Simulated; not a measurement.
# Lattice thermal conductivity of CaF₂ from first principles

Fluorite (CaF₂) in the cubic space group Fm3̄m, with a = 5.439 Å. r²SCAN force constants from the program, at the computed lattice constants; third-order terms from a 3 × 3 × 3 supercell, between atoms up to 4.6 Å apart, 19 × 19 × 19 phonon wavevectors.

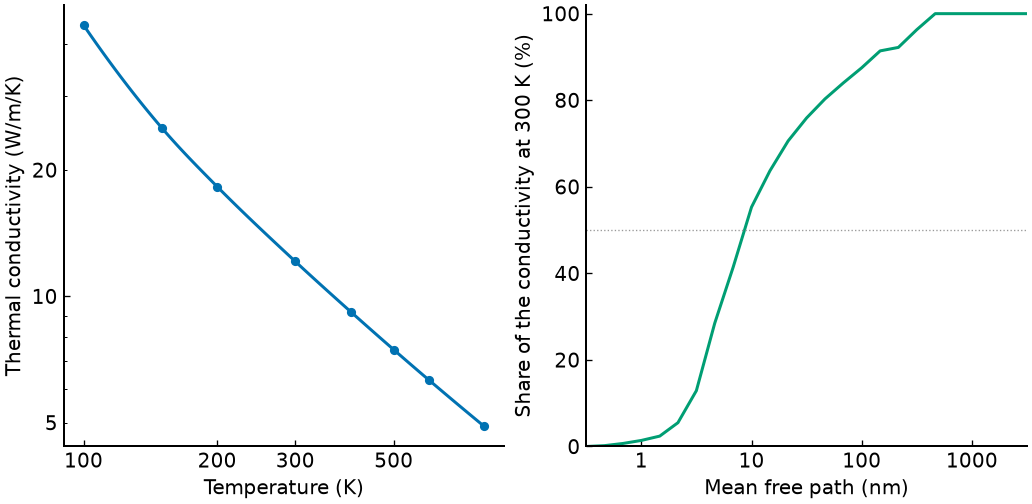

At 300 K the lattice conducts 12 W/m/K. From 300 K up the conductivity falls as T to the power −0.92, close to the 1/T that scattering between three phonons gives. Half of the heat at 300 K is carried by phonons with mean free paths under 8.6 nm. A film or grain of 9 nm would therefore conduct clearly worse than the bulk. Steps at the longest paths come from the finite mesh of wavevectors. Three-phonon scattering and scattering by natural isotopes are included in the relaxation-time approximation, which counts normal processes as resistive and so tends to lie low. Four-phonon processes, which would lower the values, aren't included, nor are surfaces and defects, which limit real samples at low temperature.

Cost of the run (finite-displacement phonons and thermal conductivity, r2SCAN, CaF2, 3 atoms in the unit cell, k-mesh 6×6×6, cutoff 500 eV, q-mesh 6×6×6, third-order supercell 3×3×3, dense mesh 19×19×19): 9.1 min of wall time on 1 × NVIDIA GB200 with 18 threads of Arm Neoverse V2, shared host.
